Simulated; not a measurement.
# Atoms in MgCr₂O₄

MgCr₂O₄, tetragonal, space group I4₁/amd (No. 141), with a = 5.927 Å and c = 8.106 Å. The picture shows the structure after relaxing cell and atoms with PBEsol.

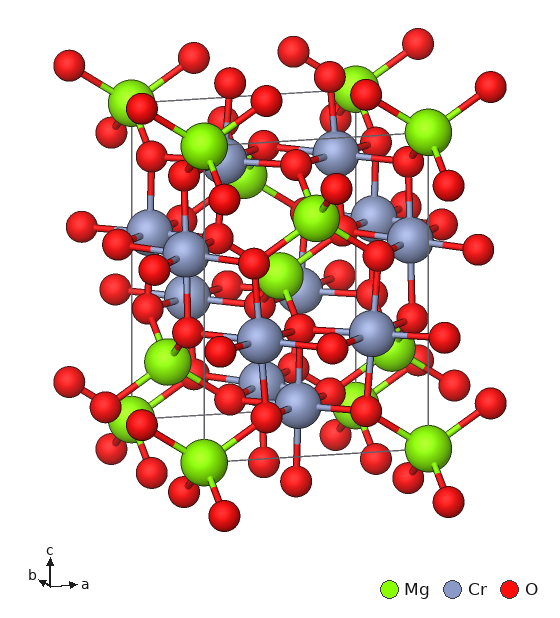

Thin lines mark the conventional cell. Atoms beyond the cell are drawn where they complete the neighbours of those inside.

## Exercises

1. By how many O atoms is Mg surrounded, and in which shape?
2. By how many O atoms is Cr surrounded, and in which shape?
3. And seen from O: to which atoms is it bound?

## Answers

1. Four O, at the corners of a tetrahedron, 1.96 Å away.
2. Six O, at the corners of a distorted octahedron, 1.98–1.99 Å away.
3. To three Cr and one Mg.

Run time: 40 s on 8 threads of Arm Neoverse V2, shared host (cell relaxation, PBEsol, spin-polarised, MgCr2O4, 14 atoms, k-mesh 4×4×4, cutoff 420 eV).
